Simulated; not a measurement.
# F_i in ScF₃: formation energy and charge states

An F interstitial, placed in a void with 6 neighbours (F_i) in ScF₃ (R3̄c), in a supercell of 64 atoms, by r²SCAN, at geometries from PBEsol. Zero on the horizontal axis is the valence edge.

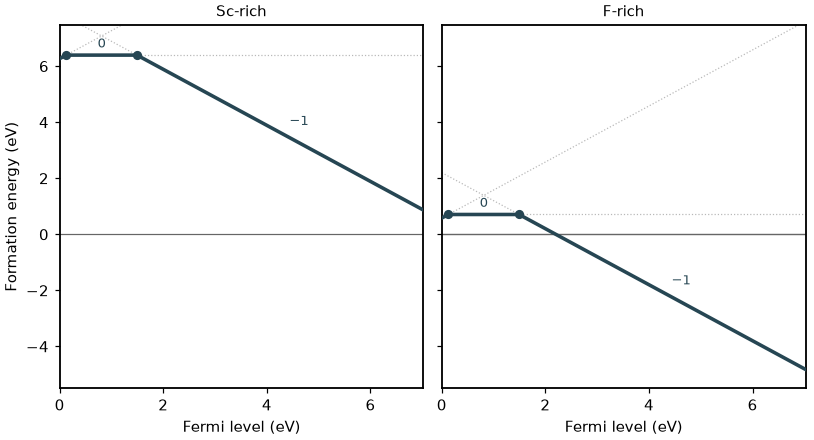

From the valence edge to the conduction edge the lowest charge state goes +1 → 0 → −1. The transition levels are ε(+1/0) = 0.13 eV and ε(0/−1) = 1.49 eV above the valence edge. ε(+1/0) lies so close to a band edge that a cell of 64 atoms can't tell it from a shallow level. Going from Sc-rich to F-rich conditions lowers all formation energies by 5.69 eV and leaves the transition levels where they are. Dotted lines continue the other charge states. Under F-rich conditions the energy falls below zero for some positions of the Fermi level, where the crystal would take up the defect by itself. Each limit is set by that element alone; where another compound of these elements is stable, the true range is narrower. Charge states from +1 to −1 were run. Only this site was run; in some charge states another one may be lower. Charged states carry corrections for the periodic images and the potential's zero, of up to 0.27 eV. The gap is 7.02 eV in r²SCAN, as a rule still less than the measured one. Whether ScF₃ takes this structure at room conditions isn't tested here.

Unless a measurement is named, the values are calculated.

Measured cost of this study's runs, whether or not they are used above, all on 4 threads of Arm Neoverse V1, shared host:

| run | level | formula | atoms | charge | k-mesh | cutoff | wall time |
| --- | --- | --- | --- | --- | --- | --- | --- |
| SCF | r2SCAN | Sc16F49 | 65 | -1 | 1×1×1 | 500 eV | 42 s |
| SCF | r2SCAN, spin-polarised | Sc16F49 | 65 | 0 | 1×1×1 | 500 eV | 2.9 min |
| SCF | r2SCAN | Sc16F49 | 65 | +1 | 1×1×1 | 500 eV | 47 s |
| SCF | r2SCAN, spin-polarised | Sc16F49 | 65 | +1 | 1×1×1 | 500 eV | 4.3 min |
| SCF and bands | r2SCAN | ScF3 | 8 | 0 | 2×2×2 | 500 eV | 8.4 s |
| place-levels (post-processing) | r2SCAN | Sc16F49 | 65 | 0 | – | – | 0.26 s |

Each time is that of one step. Some steps read the files of earlier runs, which need not all be listed here.
